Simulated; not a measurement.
# How the atoms of Bi₂Pd vibrate

Froodite (Bi₂Pd), monoclinic, space group C2/m (No. 12). The arrows show how the atoms move in three of the vibrations at the zone centre; half a period later all arrows turn round. Modes computed with PBEsol by linear response (a plane-wave cutoff of 420 eV and 12 × 12 × 6 k-points), at the computed lattice constants.

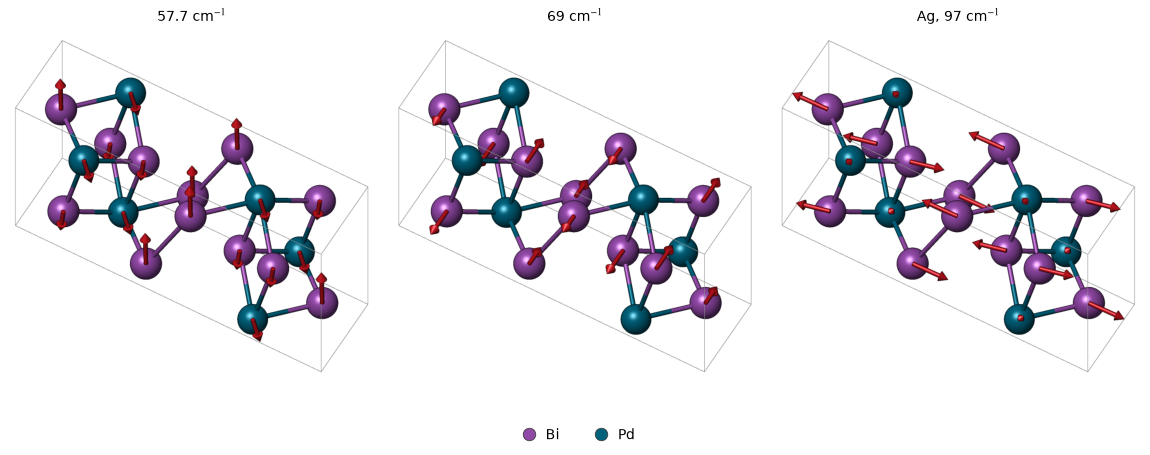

The mode at 57.7 cm⁻¹: Bi has 85 % of the kinetic energy. The mode at 69 cm⁻¹: Bi has 99 % of the kinetic energy. The Ag mode at 97 cm⁻¹: Bi has 99 % of the kinetic energy.

The run (DFPT phonons, PBEsol, Bi2Pd, 6 atoms, k-mesh 12×12×6, cutoff 420 eV) took 22 s on 1 × NVIDIA GB200 with 16 threads of Arm Neoverse V2, shared host.
